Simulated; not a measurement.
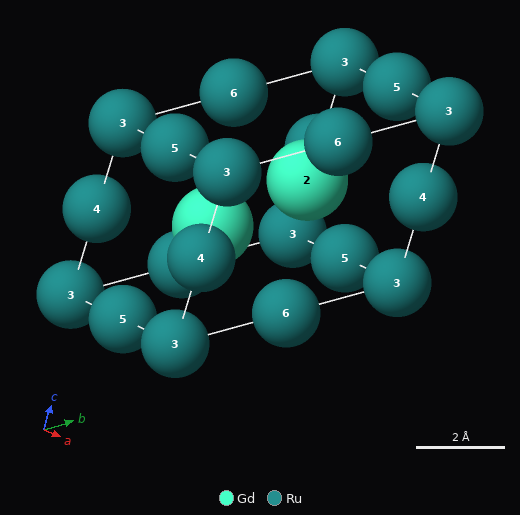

Fig. 1: The structure as given in the input (spheres-only view of the cell of the calculation, seen slightly off an axis; atoms are numbered from 1 in the order of the input). An atom can appear more than once, as a periodic image.

Run report: GdRu$_{2}$, geometry relaxation (part 1 of 3)

The run: geometry relaxation of GdRu$_{2}$ (6 atoms in the cell). Method and program: DFT PBEsol, scalar-relativistic, plane waves, PAW, spin-polarised.

The structure derives from a Materials Project entry. Figures and captions count atoms from 1; the log counts them from 0 in places.

Input
```yaml
crystal:
  lattice:
    - [2.6786869, 1.5465406, 4.36319458]
    - [-2.6786869, 1.5465406, 4.36319458]
    - [0.0, -3.0930812, 4.36319458]
  atoms:
    - { symbol: Gd, position: [0.37505074, 0.37505074, 0.37505074], spin: 7.7 }
    - { symbol: Gd, position: [0.62500757, 0.62500757, 0.62500757], spin: 7.7 }
    - { symbol: Ru, position: [0.99999588, 0.99999588, 0.99999588], spin: -0.25 }
    - { symbol: Ru, position: [4.895e-05, 4.895e-05, 0.50000414], spin: -0.25 }
    - { symbol: Ru, position: [0.50000414, 4.895e-05, 4.895e-05], spin: -0.25 }
    - { symbol: Ru, position: [4.895e-05, 0.50000414, 4.895e-05], spin: -0.25 }
basis:
  ecutwfc: 420
kpoints:
  mp_grid: { grid: [9, 9, 9] }
hamiltonian:
  xc: pbesol
scf:
  occupations: { method: gaussian, width: 0.05 }
  lower_state_search: "off"
output:
  forces: true
  stress: true
  eigenvalues: true
  populations: true
  hubbard: { sites: [{ species: Gd, l: f }] }
magnetization:
  spin_polarized: true
relax:
  adjacent_minimum: "off"
  f_tol: 0.005
  max_steps: 80
  cell: { stress_tol: 0.05 }
```

Run on 8 threads of AMD EPYC (Zen 3), 24 GiB of memory available, shared host.

Launched with:
```bash
dft run input.yaml --threads 8 --pin off --max-ram 14336MiB --backend cpu --events-out ev --progress --plain --runs-dir out
```

Output
```
Gd: projections on atomic orbitals take those of the free atom [Kr 4d10] 4f7 5s2 5p6 5d1 6s2, of charge +0.00 (hamiltonian.pseudopotentials.projection_atoms); the dataset's partial waves leave at most 2.5e-4 of an orbital's norm unspanned inside its sphere
Engine: dft, x86_64-unknown-linux-gnu
Pseudopotentials: kind: paw
Pseudopotential: Gd, paw, valence charge 18, recommended cutoff 420 eV (normal), Gd.paw
Pseudopotential: Ru, paw, valence charge 16, recommended cutoff 420 eV (normal), Ru.paw
Functional definition: PBEsol
  exchange = pbesol_x
  correlation = pbesol_c
Crystal: 6 atoms, lattice volume = 108.452 Å³
Basis set: ecut = 420 eV, 2097 PW (Γ), exchange–correlation on 72×72×72 points (8 copies of the dense FFT grid, shifted against one another)
Bands: 70, of which v1, the nominal top of the filled ones, is band 50 counted from 1 (49 counted from 0)
Symmetry: 6 space group operations
Space group: R3m (ITA 160), of the structure as read, at distance tolerance 4.8e-5 Å
Magnetic group: BNS 160.65 (UNI 1295), of the structure as read, at distance tolerance 4.8e-5 Å
k-points: 85 of 729 (time reversal used)
Non-local potential: Gd, projectors of the file, l = 0: 3, l = 1: 2, l = 2: 2, l = 3: 3
Non-local potential: Ru, projectors of the file, l = 0: 3, l = 1: 2, l = 2: 2, l = 3: 1
PAW form: soft (Blöchl's): semilocal exchange-correlation on the pseudo side does not see the compensation charge
PAW frozen core: Gd, regenerated for the run's functional, and the local potential with it (the file was generated under x = pbe(κ = 0.804, μ = 0.2195149727645171), c = pbe(β = 0.06672455060314922))
PAW frozen core: Ru, regenerated for the run's functional, and the local potential with it (the file was generated under x = pbe(κ = 0.804, μ = 0.2195149727645171), c = pbe(β = 0.06672455060314922))
PAW one-centre angular grid: Gd, 590 points (default); XC on 64 Gauss nodes
PAW one-centre angular grid: Ru, 590 points (default); XC on 64 Gauss nodes
Initial density: superposition of atomic densities (chi_scale 0.1, normalization cell, long waves kept (reshape's long-wave potential 0.00 eV rms))
Starting moments: Σ|m| = 16.4 μB on 6 of 6 sites
Initial wavefunctions: pseudopotential atomic-orbital guess
Functional: x = pbesol(κ = 0.804, μ = 0.12345679012345678), c = pbesol(β = 0.046)
SCF iter   1: F=—  HF=-41741.676781 eV  |F-HF|=—  |Δ(HF+E_count)|=         —  Δρ=3.97e-1 (↑2.23e-1 ↓3.97e-1)  dr2=6.72e2  dr2_m=1.48e1  M=7.154 μB ∫|m|=7.412 μB  β_m=0.04  ethr=3.10e-3  ⟨swp⟩=5.5  Hψ=37872  notcnv=0  defer=13
Mixer restart at iter 1: flushing history
preconditioner: auto → Kerker (q_TF=auto, 2.692 Å⁻¹)  [metal: Δε(μ)=0.001 eV  Ē_g=8.421 eV  σ=0.050 eV  W_gap=0.01  n_scr=26 (ndim 8)  ℏωp=28.5 eV  f_vac=0.000  D(μ)=42.01/eV (n_scr^D=1066)]
spin=Collinear: Kerker preconditioning applied to the charge; magnetization (m = ρ↑ − ρ↓) channel mixes plain (no charge-response kernel on spin).
SCF iter   2: F=—  HF=-41730.219109 eV  |F-HF|=—  |Δ(HF+E_count)|=    1.15e1  Δρ=1.92e-1 (↑1.81e-1 ↓1.92e-1)  dr2=1.02e2  dr2_m=2.32e1  M=13.722 μB ∫|m|=15.089 μB  β_m=1.00  ethr=3.10e-3  ⟨swp⟩=3.0  Hψ=21705  notcnv=0  defer=1487
SCF iter   3: F=—  HF=-41733.545232 eV  |F-HF|=—  |Δ(HF+E_count)|=    3.33e0  Δρ=6.99e-1 (↑1.36e-1 ↓6.99e-1)  dr2=9.27e2  dr2_m=9.60e1  M=2.084 μB ∫|m|=2.184 μB  β_m=0.03  ethr=3.10e-3  ⟨swp⟩=3.6  Hψ=29966  notcnv=0  defer=1289
Mixer restart at iter 3: flushing history
SCF iter   4: F=—  HF=-41718.756149 eV  |F-HF|=—  |Δ(HF+E_count)|=    1.48e1  Δρ=8.52e-2 (↑8.19e-2 ↓8.52e-2)  dr2=5.56e1  dr2_m=1.03e-1  M=11.058 μB ∫|m|=12.769 μB  β_m=0.16  ethr=3.10e-3  ⟨swp⟩=3.0  Hψ=21038  notcnv=0  defer=1593
Mixer restart at iter 4: flushing history
SCF iter   5: F=—  HF=-41719.494010 eV  |F-HF|=—  |Δ(HF+E_count)|=   7.38e-1  Δρ=9.68e-2 (↑3.89e-2 ↓9.68e-2)  dr2=4.02e0  dr2_m=4.21e0  M=13.404 μB ∫|m|=15.238 μB  β_m=0.35  ethr=3.10e-3  ⟨swp⟩=4.2  Hψ=24583  notcnv=0  defer=1083
Mixer restart at iter 5: flushing history
SCF iter   6: F=—  HF=-41718.814604 eV  |F-HF|=—  |Δ(HF+E_count)|=   6.79e-1  Δρ=6.99e-2 (↑2.86e-2 ↓6.99e-2)  dr2=2.41e0  dr2_m=2.12e0  M=13.413 μB ∫|m|=15.274 μB  β_m=0.68  ethr=3.10e-3  ⟨swp⟩=2.6  Hψ=17940  notcnv=0  defer=1162
Mixer restart at iter 6: flushing history
SCF iter   7: F=—  HF=-41718.862973 eV  |F-HF|=—  |Δ(HF+E_count)|=   4.84e-2  Δρ=3.25e-2 (↑1.34e-2 ↓3.25e-2)  dr2=9.99e-1  dr2_m=3.17e-1  M=13.390 μB ∫|m|=15.225 μB  β_m=1.00  ethr=2.41e-3  ⟨swp⟩=2.6  Hψ=16487  notcnv=0  defer=1162
SCF iter   8: F=—  HF=-41720.445836 eV  |F-HF|=—  |Δ(HF+E_count)|=    1.58e0  Δρ=9.56e-3 (↑7.25e-3 ↓9.56e-3)  dr2=2.36e-1  dr2_m=4.21e-3  M=13.381 μB ∫|m|=15.164 μB  β_m=0.30  ethr=9.99e-4  ⟨swp⟩=2.9  Hψ=19879  notcnv=0  defer=1164
Mixer restart at iter 8: flushing history
spin-set hold released at iteration 8 (site moments contracting): the magnetisation degrees of freedom join the quasi-Newton model from the next iteration; the mixer history was flushed
SCF iter   9: F=—  HF=-41721.828357 eV  |F-HF|=—  |Δ(HF+E_count)|=    1.38e0  Δρ=6.80e-3 (↑5.25e-3 ↓6.80e-3)  dr2=1.28e-1  dr2_m=1.79e-3  M=13.381 μB ∫|m|=15.161 μB  β_m=0.65  ethr=2.36e-4  ⟨swp⟩=2.4  Hψ=20262  notcnv=0  defer=1180
SCF iter  10: F=—  HF=-41723.155965 eV  |F-HF|=—  |Δ(HF+E_count)|=    1.33e0  Δρ=3.18e-3 (↑3.18e-3 ↓2.82e-3)  dr2=5.38e-2  dr2_m=4.73e-4  M=13.397 μB ∫|m|=15.181 μB  β_m=0.57  ethr=1.28e-4  ⟨swp⟩=2.9  Hψ=21837  notcnv=0  defer=1180
SCF iter  11: F=—  HF=-41723.144817 eV  |F-HF|=—  |Δ(HF+E_count)|=   1.11e-2  Δρ=1.25e-3 (↑1.04e-3 ↓1.25e-3)  dr2=4.48e-3  dr2_m=2.75e-4  M=13.380 μB ∫|m|=15.154 μB  β_m=0.69  ethr=5.38e-5  ⟨swp⟩=2.6  Hψ=21300  notcnv=0  defer=1223
SCF iter  12: F=—  HF=-41723.143199 eV  |F-HF|=—  |Δ(HF+E_count)|=   1.62e-3  Δρ=5.45e-4 (↑5.21e-4 ↓5.45e-4)  dr2=1.32e-3  dr2_m=6.28e-5  M=13.382 μB ∫|m|=15.150 μB  β_m=0.84  ethr=4.48e-6  ⟨swp⟩=2.0  Hψ=17368  notcnv=0  defer=1231
SCF iter  13: F=—  HF=-41723.143416 eV  |F-HF|=—  |Δ(HF+E_count)|=   2.16e-4  Δρ=3.84e-4 (↑3.83e-4 ↓3.84e-4)  dr2=9.21e-4  dr2_m=2.21e-5  M=13.380 μB ∫|m|=15.142 μB  β_m=0.90  ethr=1.32e-6  ⟨swp⟩=2.0  Hψ=18855  notcnv=0  defer=1231
SCF iter  14: F=—  HF=-41723.143498 eV  |F-HF|=—  |Δ(HF+E_count)|=   8.25e-5  Δρ=5.27e-4 (↑5.27e-4 ↓4.71e-4)  dr2=2.05e-3  dr2_m=6.86e-6  M=13.379 μB ∫|m|=15.138 μB  β_m=0.75  ethr=9.21e-7  ⟨swp⟩=2.0  Hψ=17480  notcnv=0  defer=1231
SCF iter  15: F=—  HF=-41723.143398 eV  |F-HF|=—  |Δ(HF+E_count)|=   1.00e-4  Δρ=2.06e-4 (↑2.06e-4 ↓1.66e-4)  dr2=1.90e-4  dr2_m=9.41e-7  M=13.380 μB ∫|m|=15.136 μB  β_m=0.61  ethr=9.21e-7  ⟨swp⟩=1.9  Hψ=12758  notcnv=0  defer=1231
SCF iter  16: F=—  HF=-41723.143362 eV  |F-HF|=—  |Δ(HF+E_count)|=   3.55e-5  Δρ=7.06e-5 (↑7.06e-5 ↓4.74e-5)  dr2=2.04e-5  dr2_m=2.43e-7  M=13.381 μB ∫|m|=15.136 μB  β_m=0.81  ethr=1.90e-7  ⟨swp⟩=2.0  Hψ=13947  notcnv=0  defer=1231
SCF iter  17: F=—  HF=-41723.143366 eV  |F-HF|=—  |Δ(HF+E_count)|=   3.41e-6  Δρ=1.12e-5 (↑1.12e-5 ↓8.07e-6)  dr2=3.93e-7  dr2_m=1.05e-8  M=13.381 μB ∫|m|=15.136 μB  β_m=0.90  ethr=2.04e-8  ⟨swp⟩=2.3  Hψ=16585  notcnv=0  defer=1231
iter 18 did not close the SCF: its close was put off until two iterations running show no level that it waits for move by more than its bar (scf_convergence_deferred on its scf_iter line)
SCF iter  18: F=-41723.143366 eV  HF=-41723.143366 eV  |F-HF|=4.77e-8  |Δ(HF+E_count)|=   7.43e-8  Δρ=2.84e-6 (↑2.84e-6 ↓2.40e-6)  dr2=5.41e-8  dr2_m=4.47e-10  M=13.381 μB ∫|m|=15.136 μB  β_m=0.95  ethr=1.00e-10  ⟨swp⟩=10.4  Hψ=59647  notcnv=0
iter 19 did not close the SCF: its close was put off until two iterations running show no level that it waits for move by more than its bar (scf_convergence_deferred on its scf_iter line)
SCF iter  19: F=-41723.143366 eV  HF=-41723.143366 eV  |F-HF|=1.53e-9  |Δ(HF+E_count)|=   2.54e-9  Δρ=5.99e-7 (↑5.99e-7 ↓4.29e-7)  dr2=1.80e-9  dr2_m=3.10e-11  M=13.381 μB ∫|m|=15.136 μB  β_m=0.97  ethr=5.41e-11  ⟨swp⟩=2.0  Hψ=31315  notcnv=0
SCF iter  20: F=-41723.143366 eV  HF=-41723.143366 eV  |F-HF|=1.51e-9  |Δ(HF+E_count)|=  2.11e-10  Δρ=4.92e-7 (↑3.47e-7 ↓4.92e-7)  dr2=8.50e-10  dr2_m=9.06e-12  M=13.381 μB ∫|m|=15.136 μB  ethr=1.80e-12  ⟨swp⟩=1.1  Hψ=28632  notcnv=0
SCF 1 converged in 20 iterations: F = -41723.143366 eV  dr2 = 8.50e-10
  greatest PAW one-centre occupation: 0.999 electrons in one spin orbital (limit 2), on the Ru atom at site 2 (counted from 0), in its partial waves of l = 0
relax step   1: F+E_penalty+E_count = -41723.14336577 eV  Δ(F+E_penalty+E_count) = +0.000e0 eV  max|allowed force component| = 9.358e-3 eV/Å  Δτ_max = 0.0000 Å  P = -6.647 GPa  Ω = 108.452 Å³  (20 SCF iters, dr2 threshold 1.00e-7 eV, accepted)
Crystal: 6 atoms, lattice volume = 98.224 Å³
Basis set: ecut = 420 eV, 1917 PW (Γ), exchange–correlation on 72×72×72 points (8 copies of the dense FFT grid, shifted against one another)
Initial density: handed on by an earlier stage of this run
Starting moments: Σ|m| = 16.4 μB on 6 of 6 sites; this step starts from the density that it was given
Initial wavefunctions: those handed on with the density
iter 1 solved again at ethr=9.37e-4 eV; its pass at ethr=3.10e-3 eV (dr2=9.37e-1 eV) is discarded
SCF iter   1: F=—  HF=-41723.090893 eV  |F-HF|=—  |Δ(HF+E_count)|=         —  Δρ=1.74e-2 (↑1.40e-2 ↓1.74e-2)  dr2=9.31e-1  dr2_m=1.25e-1  M=13.468 μB ∫|m|=15.099 μB  β_m=0.30  ethr=9.37e-4  ⟨swp⟩=1.2  Hψ=50623  notcnv=0
preconditioner: auto → Kerker (q_TF=auto, 2.736 Å⁻¹)  [metal: Δε(μ)=0.008 eV  Ē_g=8.764 eV  σ=0.050 eV  W_gap=0.09  n_scr=26 (ndim 8)  ℏωp=30.0 eV  f_vac=0.000  D(μ)=5.16/eV (n_scr^D=58)]
spin=Collinear: Kerker preconditioning applied to the charge; magnetization (m = ρ↑ − ρ↓) channel mixes plain (no charge-response kernel on spin).
SCF iter   2: F=—  HF=-41723.015688 eV  |F-HF|=—  |Δ(HF+E_count)|=   7.52e-2  Δρ=1.23e-2 (↑8.25e-3 ↓1.23e-2)  dr2=1.89e-1  dr2_m=7.66e-2  M=13.483 μB ∫|m|=15.071 μB  β_m=0.46  ethr=9.31e-4  ⟨swp⟩=2.0  Hψ=15128  notcnv=0
SCF iter   3: F=—  HF=-41723.021948 eV  |F-HF|=—  |Δ(HF+E_count)|=   6.26e-3  Δρ=4.27e-3 (↑4.27e-3 ↓4.14e-3)  dr2=1.46e-2  dr2_m=1.39e-2  M=13.474 μB ∫|m|=14.988 μB  β_m=0.57  ethr=1.89e-4  ⟨swp⟩=2.3  Hψ=19960  notcnv=0
SCF iter   4: F=—  HF=-41723.028634 eV  |F-HF|=—  |Δ(HF+E_count)|=   6.69e-3  Δρ=1.98e-3 (↑1.21e-3 ↓1.98e-3)  dr2=7.05e-3  dr2_m=8.85e-4  M=13.477 μB ∫|m|=14.960 μB  β_m=0.52  ethr=1.46e-5  ⟨swp⟩=2.3  Hψ=20768  notcnv=0  defer=90
SCF iter   5: F=—  HF=-41723.027166 eV  |F-HF|=—  |Δ(HF+E_count)|=   1.47e-3  Δρ=4.91e-4 (↑4.22e-4 ↓4.91e-4)  dr2=6.89e-4  dr2_m=8.59e-5  M=13.471 μB ∫|m|=14.928 μB  β_m=0.65  ethr=7.05e-6  ⟨swp⟩=2.4  Hψ=20711  notcnv=0  defer=90
SCF iter   6: F=—  HF=-41723.027268 eV  |F-HF|=—  |Δ(HF+E_count)|=   1.02e-4  Δρ=4.54e-4 (↑3.72e-4 ↓4.54e-4)  dr2=8.92e-4  dr2_m=4.05e-5  M=13.473 μB ∫|m|=14.915 μB  β_m=0.65  ethr=6.89e-7  ⟨swp⟩=2.0  Hψ=15678  notcnv=0  defer=90
SCF iter   7: F=—  HF=-41723.027225 eV  |F-HF|=—  |Δ(HF+E_count)|=   4.32e-5  Δρ=1.09e-4 (↑1.03e-4 ↓1.09e-4)  dr2=1.33e-5  dr2_m=7.86e-6  M=13.476 μB ∫|m|=14.904 μB  β_m=0.83  ethr=6.89e-7  ⟨swp⟩=1.5  Hψ=13688  notcnv=0  defer=90
SCF iter   8: F=—  HF=-41723.027233 eV  |F-HF|=—  |Δ(HF+E_count)|=   8.94e-6  Δρ=3.71e-5 (↑3.71e-5 ↓2.94e-5)  dr2=3.47e-7  dr2_m=8.82e-7  M=13.478 μB ∫|m|=14.898 μB  β_m=0.91  ethr=6.00e-10  ⟨swp⟩=6.2  Hψ=57308  notcnv=0
iter 9 did not close the SCF: its close was put off until two iterations running show no level that it waits for move by more than its bar (scf_convergence_deferred on its scf_iter line)
SCF iter   9: F=-41723.027234 eV  HF=-41723.027235 eV  |F-HF|=7.51e-8  |Δ(HF+E_count)|=   1.09e-6  Δρ=1.25e-5 (↑1.25e-5 ↓8.64e-6)  dr2=1.11e-7  dr2_m=8.26e-8  M=13.479 μB ∫|m|=14.897 μB  β_m=0.96  ethr=3.47e-10  ⟨swp⟩=4.6  Hψ=41807  notcnv=0
SCF iter  10: F=-41723.027235 eV  HF=-41723.027235 eV  |F-HF|=5.24e-10  |Δ(HF+E_count)|=   1.70e-8  Δρ=2.54e-6 (↑1.86e-6 ↓2.54e-6)  dr2=4.82e-9  dr2_m=3.28e-9  M=13.480 μB ∫|m|=14.896 μB  ethr=1.11e-10  ⟨swp⟩=2.3  Hψ=35128  notcnv=0
SCF 2 converged in 10 iterations: F = -41723.027235 eV  dr2 = 4.82e-9
  greatest PAW one-centre occupation: 0.999 electrons in one spin orbital (limit 2), on the Gd atom at site 1 (counted from 0), in its partial waves of l = 0
relax step   2: F+E_penalty+E_count = -41723.02723458 eV  Δ(F+E_penalty+E_count) = +1.161e-1 eV  max|allowed force component| = 2.627e-2 eV/Å  Δτ_max = 0.0029 Å  P = +12.018 GPa  Ω = 98.224 Å³  energy of the carried Pulay correction = +2.817e-3 eV  (10 SCF iters, dr2 threshold 6.00e-7 eV, rejected (line search))
[... from here on the SCF iterations and repeated set-up lines of each step are left out, up to the last step ...]
SCF 3 converged in 17 iterations: F = -41723.235883 eV  dr2 = 2.93e-13
relax step   3: F+E_penalty+E_count = -41723.23588329 eV  Δ(F+E_penalty+E_count) = -9.252e-2 eV  max|allowed force component| = 1.773e-3 eV/Å  Δτ_max = 0.0008 Å  P = -0.703 GPa  Ω = 104.574 Å³  energy of the carried Pulay correction = +1.036e-3 eV  (17 SCF iters, accepted)
SCF 4 converged in 6 iterations: F = -41723.236924 eV  dr2 = 4.02e-7
relax step   4: F+E_penalty+E_count = -41723.23692403 eV  Δ(F+E_penalty+E_count) = -1.041e-3 eV  max|allowed force component| = 7.691e-5 eV/Å  Δτ_max = 0.0004 Å  P = -0.016 GPa  Ω = 104.172 Å³  energy of the carried Pulay correction = +1.146e-3 eV  (6 SCF iters, dr2 threshold 6.00e-7 eV, accepted)
SCF 5 converged in 8 iterations: F = -41723.236929 eV  dr2 = 5.99e-11
relax step   5: F+E_penalty+E_count = -41723.23692911 eV  Δ(F+E_penalty+E_count) = -5.083e-6 eV  max|allowed force component| = 4.607e-4 eV/Å  Δτ_max = 0.0000 Å  P = +0.003 GPa  Ω = 104.161 Å³  energy of the carried Pulay correction = +1.149e-3 eV  (8 SCF iters, accepted)
SCF 6 converged in 7 iterations: F = -41723.236930 eV  dr2 = 2.44e-11
relax step   6: F+E_penalty+E_count = -41723.23692995 eV  Δ(F+E_penalty+E_count) = -8.377e-7 eV  max|allowed force component| = 1.984e-4 eV/Å  Δτ_max = 0.0000 Å  P = +0.005 GPa  Ω = 104.160 Å³  energy of the carried Pulay correction = +1.149e-3 eV  (7 SCF iters, accepted)
SCF 7 converged in 7 iterations: F = -41723.236929 eV  dr2 = 4.91e-11
relax step   7: F+E_penalty+E_count = -41723.23692948 eV  Δ(F+E_penalty+E_count) = +4.624e-7 eV  max|allowed force component| = 5.835e-5 eV/Å  Δτ_max = 0.0000 Å  P = +0.001 GPa  Ω = 104.162 Å³  energy of the carried Pulay correction = +1.149e-3 eV  (7 SCF iters, accepted)
SCF 8 converged in 5 iterations: F = -41723.236929 eV  dr2 = 2.34e-11
```

Run time: the PBEsol cell relaxation behind this (6 atoms in its input) needed 5.6 min (wall time) on 8 threads of AMD EPYC 7B13 (Zen 3). The machine was shared with other jobs. The program was a development build.
